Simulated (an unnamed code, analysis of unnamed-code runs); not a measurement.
# Migration in CdP2 (Pna2_1): H_i hop between interstitial places, charge 0

Wanted: path and barrier of a jump of H in CdP2 (Pna2_1) at charge 0. The case: H_i hop between interstitial places, in a cell of 72 host atoms with 1 H put in.

Main program and level: unnamed code; plane-wave PAW DFT, PBEsol; nudged elastic band between two relaxed defect structures.

## Step 1: Starting point

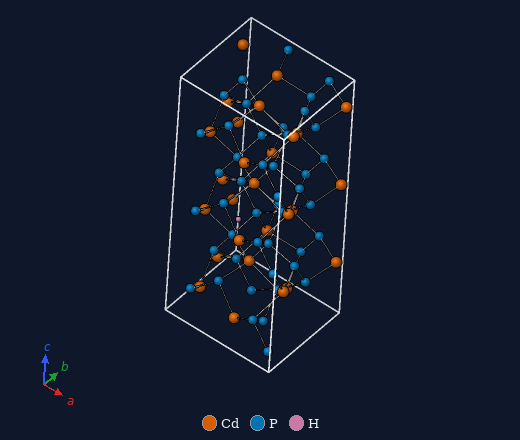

Start, viewed slightly off an axis; cadmium orange, phosphorus blue, hydrogen pink. Bonds to atoms that aren't drawn are left out. Some periodic images of atoms are drawn too.

The cell holds 73 atoms: 24 Cd, 48 P and 1 H. Its edges and angles: a = 11.234 Å, b = 11.234 Å, c = 15.470 Å, α = 90.0°, β = 90.0°, γ = 122.7°. It derives from CdP2 (space group Pna2_1). Nearest the centre at fractional (0.974, 0.224, 0.340): Cd30 at 1.60 Å, P19 at 1.92 Å, H73 at 2.04 Å, P46 at 2.73 Å, Cd3 at 2.76 Å, P10 at 3.25 Å, P13 at 3.36 Å, P36 at 3.44 Å.

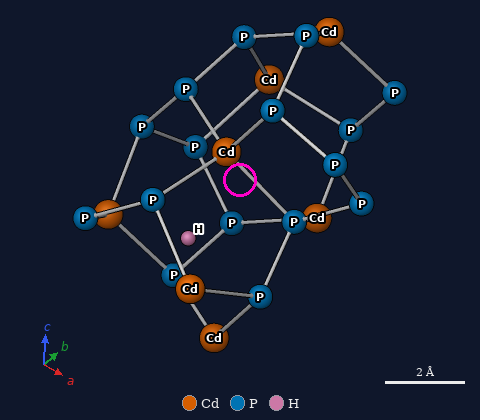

The atoms within 5 Å of the centre. A ring marks the middle of the ideal hop wherever no atom is near it.

The cell's shortest repeat is 10.8 Å.

## Step 2: Relaxation of the start point, charge 0

A barrier is counted from a minimum, so both ends are relaxed first. Small random displacements break the symmetry of the ideal sites, so that the defect can distort if it gains by it. The cell holds an odd number of electrons, so the run is spin-polarised with the moment held at 1 μB.

q0_M1.start/input.yaml

```yaml
crystal:
  lattice:
    - [9.85872905, 5.38505584, 0.0]
    - [-9.85872905, 5.38505584, 0.0]
    - [0.0, 0.0, 15.46973576]
  atoms:
    - { symbol: Cd, position: [0.37345677, 0.02584606, 0.08246477] }
    - { symbol: Cd, position: [0.87345677, 0.52584606, 0.08246477] }
    - { symbol: Cd, position: [0.12654323, 0.47415394, 0.24913144] }
    - { symbol: Cd, position: [0.62654323, 0.97415394, 0.24913144] }
    - { symbol: Cd, position: [0.47415394, 0.62654323, 0.08246477] }
    - { symbol: Cd, position: [0.97415394, 0.12654323, 0.08246477] }
    - { symbol: Cd, position: [0.02584606, 0.87345677, 0.24913144] }
    - { symbol: Cd, position: [0.52584606, 0.37345677, 0.24913144] }
    - { symbol: P, position: [0.36766131, 0.86131821, 0.19911451] }
    - { symbol: P, position: [0.86766131, 0.36131821, 0.19911451] }
    - { symbol: P, position: [0.13233869, 0.63868179, 0.03244785] }
    - { symbol: P, position: [0.63233869, 0.13868179, 0.03244785] }
    - { symbol: P, position: [0.13868179, 0.13233869, 0.19911451] }
    - { symbol: P, position: [0.63868179, 0.63233869, 0.19911451] }
    - { symbol: P, position: [0.36131821, 0.36766131, 0.03244785] }
    - { symbol: P, position: [0.86131821, 0.86766131, 0.03244785] }
    - { symbol: P, position: [0.34095011, 0.21968677, 0.13418772] }
    - { symbol: P, position: [0.84095011, 0.71968677, 0.13418772] }
    - { symbol: P, position: [0.15904989, 0.28031323, 0.30085438] }
    - { symbol: P, position: [0.65904989, 0.78031323, 0.30085438] }
    - { symbol: P, position: [0.28031323, 0.65904989, 0.13418772] }
    - { symbol: P, position: [0.78031323, 0.15904989, 0.13418772] }
    - { symbol: P, position: [0.21968677, 0.84095011, 0.30085438] }
    - { symbol: P, position: [0.71968677, 0.34095011, 0.30085438] }
    - { symbol: Cd, position: [0.37345677, 0.02584606, 0.4157981] }
    - { symbol: Cd, position: [0.87345677, 0.52584606, 0.4157981] }
    - { symbol: Cd, position: [0.12654323, 0.47415394, 0.58246477] }
    - { symbol: Cd, position: [0.62654323, 0.97415394, 0.58246477] }
    - { symbol: Cd, position: [0.47415394, 0.62654323, 0.4157981] }
    - { symbol: Cd, position: [0.97415394, 0.12654323, 0.4157981] }
    - { symbol: Cd, position: [0.02584606, 0.87345677, 0.58246477] }
    - { symbol: Cd, position: [0.52584606, 0.37345677, 0.58246477] }
    - { symbol: P, position: [0.36766131, 0.86131821, 0.53244785] }
    - { symbol: P, position: [0.86766131, 0.36131821, 0.53244785] }
    - { symbol: P, position: [0.13233869, 0.63868179, 0.36578118] }
    - { symbol: P, position: [0.63233869, 0.13868179, 0.36578118] }
    - { symbol: P, position: [0.13868179, 0.13233869, 0.53244785] }
    - { symbol: P, position: [0.63868179, 0.63233869, 0.53244785] }
    - { symbol: P, position: [0.36131821, 0.36766131, 0.36578118] }
    - { symbol: P, position: [0.86131821, 0.86766131, 0.36578118] }
    - { symbol: P, position: [0.34095011, 0.21968677, 0.46752105] }
    - { symbol: P, position: [0.84095011, 0.71968677, 0.46752105] }
    - { symbol: P, position: [0.15904989, 0.28031323, 0.63418772] }
    - { symbol: P, position: [0.65904989, 0.78031323, 0.63418772] }
    - { symbol: P, position: [0.28031323, 0.65904989, 0.46752105] }
    - { symbol: P, position: [0.78031323, 0.15904989, 0.46752105] }
    - { symbol: P, position: [0.21968677, 0.84095011, 0.63418772] }
    - { symbol: P, position: [0.71968677, 0.34095011, 0.63418772] }
    - { symbol: Cd, position: [0.37345677, 0.02584606, 0.74913144] }
    - { symbol: Cd, position: [0.87345677, 0.52584606, 0.74913144] }
    - { symbol: Cd, position: [0.12654323, 0.47415394, 0.9157981] }
    - { symbol: Cd, position: [0.62654323, 0.97415394, 0.9157981] }
    - { symbol: Cd, position: [0.47415394, 0.62654323, 0.74913144] }
    - { symbol: Cd, position: [0.97415394, 0.12654323, 0.74913144] }
    - { symbol: Cd, position: [0.02584606, 0.87345677, 0.9157981] }
    - { symbol: Cd, position: [0.52584606, 0.37345677, 0.9157981] }
    - { symbol: P, position: [0.36766131, 0.86131821, 0.86578118] }
    - { symbol: P, position: [0.86766131, 0.36131821, 0.86578118] }
    - { symbol: P, position: [0.13233869, 0.63868179, 0.69911451] }
    - { symbol: P, position: [0.63233869, 0.13868179, 0.69911451] }
    - { symbol: P, position: [0.13868179, 0.13233869, 0.86578118] }
    - { symbol: P, position: [0.63868179, 0.63233869, 0.86578118] }
    - { symbol: P, position: [0.36131821, 0.36766131, 0.69911451] }
    - { symbol: P, position: [0.86131821, 0.86766131, 0.69911451] }
    - { symbol: P, position: [0.34095011, 0.21968677, 0.80085438] }
    - { symbol: P, position: [0.84095011, 0.71968677, 0.80085438] }
    - { symbol: P, position: [0.15904989, 0.28031323, 0.96752105] }
    - { symbol: P, position: [0.65904989, 0.78031323, 0.96752105] }
    - { symbol: P, position: [0.28031323, 0.65904989, 0.80085438] }
    - { symbol: P, position: [0.78031323, 0.15904989, 0.80085438] }
    - { symbol: P, position: [0.21968677, 0.84095011, 0.96752105] }
    - { symbol: P, position: [0.71968677, 0.34095011, 0.96752105] }
    - { symbol: H, position: [0.891448, 0.056643, 0.256753] }
basis:
  ecutwfc: 420
  xc_grid: 2
hamiltonian:
  xc: pbesol
kpoints:
  mp_grid: { grid: [1, 1, 1], shift: [0.25, 0.25, 0.25] }
magnetization:
  spin_polarized: true
  initial_magnetization: 1
  spin_locking: { lock_magnetization: hard }
scf:
  occupations: { method: fixed }
  max_iter: 120
output:
  forces: true
relax:
  f_tol: 0.02
  max_steps: 70
  random_displacement: { amplitude: 0.03, seed: 922 }
```

On the command line:

```console
> dft run input.yaml --threads 32 --pin off --max-ram 84787MiB --backend cuda --events-out ev --progress --plain --runs-dir out --max-vram 78GiB
```

Output:

```text
[...]
Engine: dft, aarch64-unknown-linux-gnu
[...]
Pseudopotential: Cd, paw, valence charge 20, recommended cutoff 420 eV (normal), Cd.paw
Pseudopotential: P, paw, valence charge 5, recommended cutoff 420 eV (normal), P.paw
Pseudopotential: H, paw, valence charge 1, recommended cutoff 420 eV (normal), H.paw
Functional definition: PBEsol
[...]
Crystal: 73 atoms, lattice volume = 1642.571 Å³
Basis set: ecut = 420 eV, 32099 PW (Γ), exchange–correlation on 160×160×216 points (8 copies of the dense FFT grid, shifted against one another)
Bands: 434, of which v1, the nominal top of the filled ones, is band 361 counted from 1 (360 counted from 0)
[...]
k-points: 1
[...]
SCF iter   2: F=—  HF=-231967.508653 eV  |F-HF|=—  |Δ(HF+E_count)|=    7.88e0  Δρ=1.46e-2 (↑1.46e-2 ↓1.41e-2)  dr2=2.02e1  dr2_m=3.71e-2  M=1.000 μB ∫|m|=1.021 μB  β_m=0.58  ethr=3.10e-3  ⟨swp⟩=2.0  H [...]
[...]
SCF iter  10: F=-231962.069839 eV  HF=-231962.069839 eV  |F-HF|=1.15e-7  |Δ(HF+E_count)|=   8.17e-7  Δρ=1.70e-6 (↑1.57e-6 ↓1.70e-6)  dr2=2.41e-7  dr2_m=6.90e-9  M=1.000 μB ∫|m|=1.114 μB  ethr=1.51e-10 [...]
SCF 1 converged in 10 iterations: F = -231962.069839 eV  dr2 = 2.41e-7
[...]
relax step   1: F+E_penalty+E_count = -231962.06983889 eV  Δ(F+E_penalty+E_count) = +0.000e0 eV  max|allowed force component| = 6.495e-1 eV/Å  Δτ_max = 0.0000 Å  (10 SCF iters, dr2 threshold 1.00e-5 e [...]
[...]
SCF iter   1: F=—  HF=-231962.426073 eV  |F-HF|=—  |Δ(HF+E_count)|=         —  Δρ=1.64e-3 (↑1.64e-3 ↓1.44e-3)  dr2=1.03e-1  dr2_m=9.45e-3  M=1.000 μB ∫|m|=1.116 μB  β_m=0.30  ethr=1.32e-5  ⟨swp⟩=3.0   [...]
[...]
SCF 2 converged in 6 iterations: F = -231962.451287 eV  dr2 = 2.76e-6
[...]
SCF 9 converged in 6 iterations: F = -231962.725652 eV  dr2 = 2.70e-8
[...]
SCF converged after 6 iterations
[...]
```

Run time: 9.3 s. Hardware: 1 × NVIDIA GB200 with 32 threads of Arm Neoverse V2, shared host; peak memory 1.6 GiB; 35 s of CPU time.

The steps of the relaxation:

```tsv
step	energy less that of the first step (eV)	largest force component (eV/Å)
1	0.0000	0.6495
2	-0.3814	0.2587
3	-0.4234	0.2469
4	-0.5351	0.2013
5	-0.6144	0.1303
6	-0.6477	0.1202
7	-0.6275	0.1720
8	-0.6555	0.0295
9	-0.6558	0.0157
```

Relaxation step 7 was tried and not accepted.

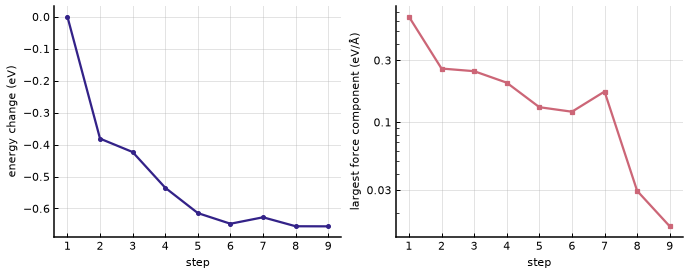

Energy and largest force along the relaxation.

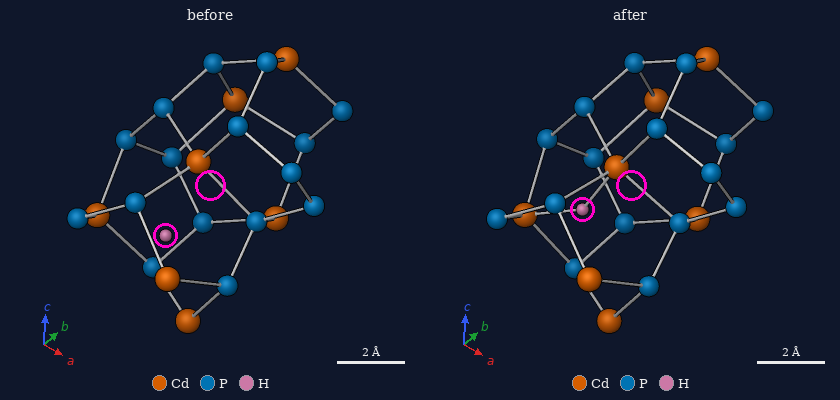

Before and after: the atoms that start within 5 Å of the centre. H73, which moves most, is ringed if it is among them. A ring with no atom in it marks the middle of the ideal hop.

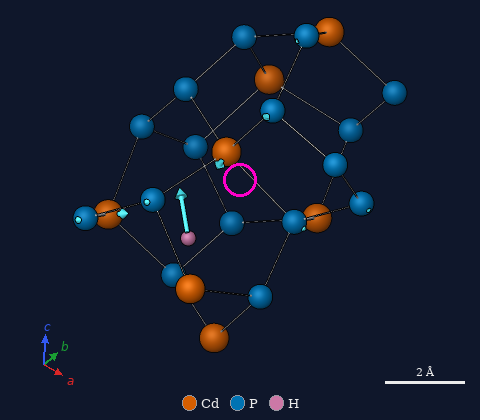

Displacements in the relaxation from the typed sites near the centre, exaggerated; the longest in the cell stands for 0.86 Å. A ring marks the middle of the ideal hop wherever no atom is near it.

The atoms that moved most (Å, from the sites as typed, ahead of the random displacement):

```tsv
atom	dx	dy	dz	length
H73	-0.631	-0.106	0.581	0.864
Cd30	-0.080	-0.069	-0.212	0.237
Cd4	0.143	0.167	0.071	0.231
P37	-0.078	-0.052	-0.103	0.139
P9	0.090	0.075	0.031	0.121
P20	0.083	-0.072	0.016	0.111
P40	0.079	-0.055	0.012	0.097
P19	0.037	0.064	-0.035	0.082
```

Neighbours of H73 at the end:

```tsv
atom	distance (Å)
Cd30	1.994
Cd4	1.999
P40	2.775
P22	2.926
P20	2.941
P19	3.024
P46	3.098
P36	3.103
```

Numbers from this step:

```yaml
free_energy: -231962.7257 eV
total_moment: 1 μB
integral_of_the_absolute_spin_density: 1.099 μB
spin_contamination: 0.002367
r_m_s_move_of_the_farther_half_of_the_atoms: 0.03254 Å
largest_move_from_the_ideal_geometry_of_this_structure_a_common_shift_of_the_far_atoms_taken_out: 0.8682 Å
```

The relaxation gained 0.656 eV and ended with a largest force component of 0.016 eV/Å.

## Step 3: Relaxation of the end point, charge 0

The end point is relaxed in the same cell and settings, so that the two energies compare. Atoms more than 3.2 Å from the middle of the hop start where the first relaxation left them, the nearer ones on or close to their ideal places, with small random displacements.

q0_M1.end/input.yaml

```yaml
crystal:
  lattice:
    - [9.85872905, 5.38505584, 0.0]
    - [-9.85872905, 5.38505584, 0.0]
    - [0.0, 0.0, 15.46973576]
  atoms:
    - { symbol: Cd, position: [0.37718556, 0.02489667, 0.08428659] }
    - { symbol: Cd, position: [0.87616661, 0.52770622, 0.08244256] }
    - { symbol: Cd, position: [0.12654323, 0.47415394, 0.24913144] }
    - { symbol: Cd, position: [0.64894261, 0.98263171, 0.25405922] }
[... 5 atom lines left out ...]
    - { symbol: P, position: [0.86978383, 0.3622929, 0.19868656] }
[... 2 atom lines left out ...]
    - { symbol: P, position: [0.1397339, 0.13218373, 0.19850902] }
[... 5 atom lines left out ...]
    - { symbol: P, position: [0.15904989, 0.28031323, 0.30085438] }
[... 2 atom lines left out ...]
    - { symbol: P, position: [0.78093095, 0.16162827, 0.1318769] }
[... 1 atom line left out ...]
    - { symbol: P, position: [0.72164393, 0.34104219, 0.30111252] }
[... 5 atom lines left out ...]
    - { symbol: Cd, position: [0.97415394, 0.12654323, 0.4157981] }
[... 5 atom lines left out ...]
    - { symbol: P, position: [0.62992161, 0.13981908, 0.36757947] }
[... 3 atom lines left out ...]
    - { symbol: P, position: [0.85984555, 0.85880487, 0.36687801] }
[... 5 atom lines left out ...]
    - { symbol: P, position: [0.78031323, 0.15904989, 0.46752105] }
[... 26 atom lines left out ...]
    - { symbol: H, position: [1.0566, 0.3914, 0.4234] }
basis:
  ecutwfc: 420
  xc_grid: 2
hamiltonian:
  xc: pbesol
kpoints:
  mp_grid: { grid: [1, 1, 1], shift: [0.25, 0.25, 0.25] }
magnetization:
  spin_polarized: true
  initial_magnetization: 1
  spin_locking: { lock_magnetization: hard }
scf:
  occupations: { method: fixed }
  max_iter: 120
output:
  forces: true
relax:
  f_tol: 0.02
  max_steps: 70
  random_displacement: { amplitude: 0.01, seed: 922 }
```

Output:

```text
[...]
Crystal: 73 atoms, lattice volume = 1642.571 Å³
Basis set: ecut = 420 eV, 32099 PW (Γ), exchange–correlation on 160×160×216 points (8 copies of the dense FFT grid, shifted against one another)
Bands: 434, of which v1, the nominal top of the filled ones, is band 361 counted from 1 (360 counted from 0)
[...]
k-points: 1
[...]
SCF iter   2: F=—  HF=-231967.593276 eV  |F-HF|=—  |Δ(HF+E_count)|=    7.82e0  Δρ=1.45e-2 (↑1.45e-2 ↓1.41e-2)  dr2=2.01e1  dr2_m=3.74e-2  M=1.000 μB ∫|m|=1.022 μB  β_m=0.59  ethr=3.10e-3  ⟨swp⟩=2.0  H [...]
[...]
SCF iter  10: F=-231962.181370 eV  HF=-231962.181370 eV  |F-HF|=8.89e-8  |Δ(HF+E_count)|=   7.80e-7  Δρ=1.60e-6 (↑1.45e-6 ↓1.60e-6)  dr2=2.05e-7  dr2_m=5.40e-9  M=1.000 μB ∫|m|=1.114 μB  ethr=1.41e-10 [...]
SCF 1 converged in 10 iterations: F = -231962.181370 eV  dr2 = 2.05e-7
[...]
relax step   1: F+E_penalty+E_count = -231962.18137037 eV  Δ(F+E_penalty+E_count) = +0.000e0 eV  max|allowed force component| = 1.032e0 eV/Å  Δτ_max = 0.0000 Å  (10 SCF iters, dr2 threshold 1.00e-5 eV [...]
[...]
SCF 2 converged in 6 iterations: F = -231962.467985 eV  dr2 = 7.60e-6
[...]
SCF 9 converged in 6 iterations: F = -231962.725859 eV  dr2 = 2.25e-8
[...]
SCF converged after 6 iterations
[...]
```

It took 9 s on 1 × NVIDIA GB200 with 32 threads; peak memory 1.7 GiB; 34 s of CPU time.

Relaxation path:

```tsv
step	energy less that of the first step (eV)	largest force component (eV/Å)
1	0.0000	1.0316
2	-0.2866	0.2844
3	-0.3867	0.2062
4	-0.4685	0.1854
5	-0.5245	0.1269
6	-0.5360	0.1005
7	-0.5338	0.1229
8	-0.5438	0.0345
9	-0.5445	0.0102
```

Relaxation step 7 was tried and not accepted.

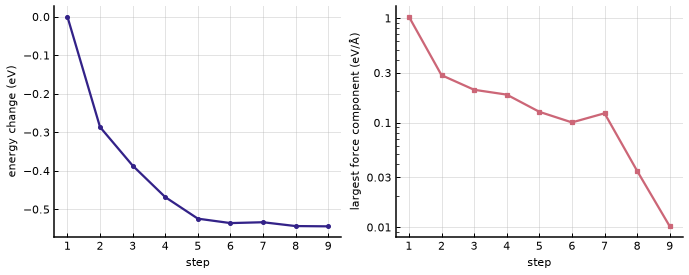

Energy and largest force along the relaxation.

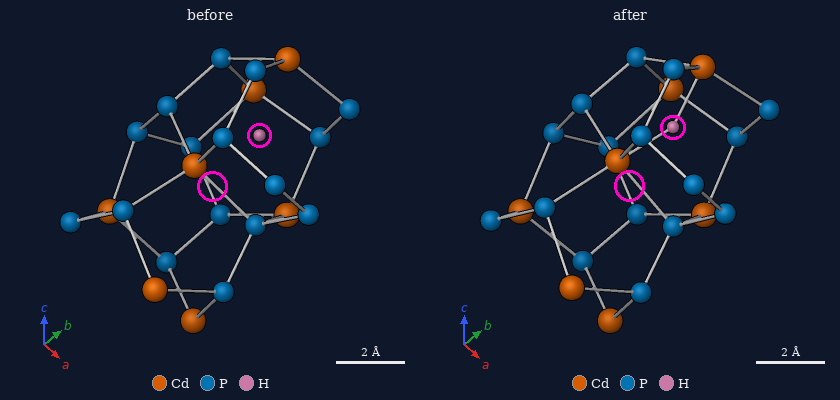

Before and after: the atoms that start within 5 Å of the centre. H73, which moves most, is ringed if it is among them. A ring with no atom in it marks the middle of the ideal hop.

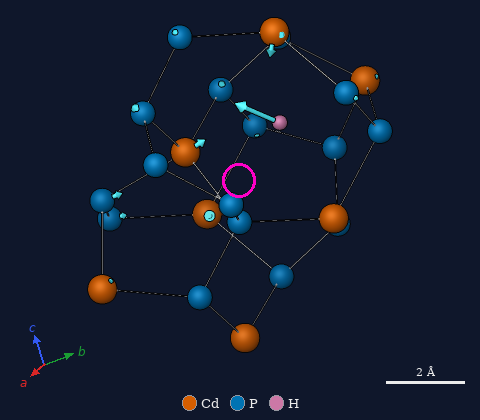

Displacements in the relaxation from the typed sites near the centre, exaggerated; the longest in the cell stands for 0.86 Å. A ring marks the middle of the ideal hop wherever no atom is near it.

The atoms that moved most (Å, from the sites as typed, ahead of the random displacement):

```tsv
atom	dx	dy	dz	length
H73	0.626	-0.094	0.580	0.858
Cd4	-0.153	-0.181	-0.093	0.254
Cd27	0.102	-0.059	-0.224	0.253
Cd30	-0.144	0.174	0.073	0.238
P40	-0.159	0.134	0.015	0.209
P37	0.117	0.047	0.120	0.175
P59	0.105	-0.054	-0.104	0.157
P9	-0.108	-0.075	-0.056	0.143
```

Neighbours of H73 at the end:

```tsv
atom	distance (Å)
Cd27	1.987
Cd30	2.004
P34	2.773
P19	2.931
P46	2.951
P45	3.007
P43	3.104
P37	3.115
```

Read from the output:

* free energy: -231962.7259 eV
* total moment: 1 μB
* integral of the absolute spin density: 1.099 μB
* spin contamination: 0.002350
* r.m.s. move of the farther half of the atoms: 0.03620 Å
* largest move from the ideal geometry of this structure, a common shift of the far atoms taken out: 0.8598 Å

The relaxation gained 0.544 eV and ended with a largest force component of 0.010 eV/Å. The end lies within 1 meV of the start.

[end of part 1 of 3]

[Logs are printed without paths, hosts, clocks, repeated set-up lines and the standing remarks that a program may print on its own settings, such as how far it seeks lower states.]

[Hosts, paths, dates, database ids (printed as entryN), source tags and the programs' standing remarks are cut or masked in the printed files.]
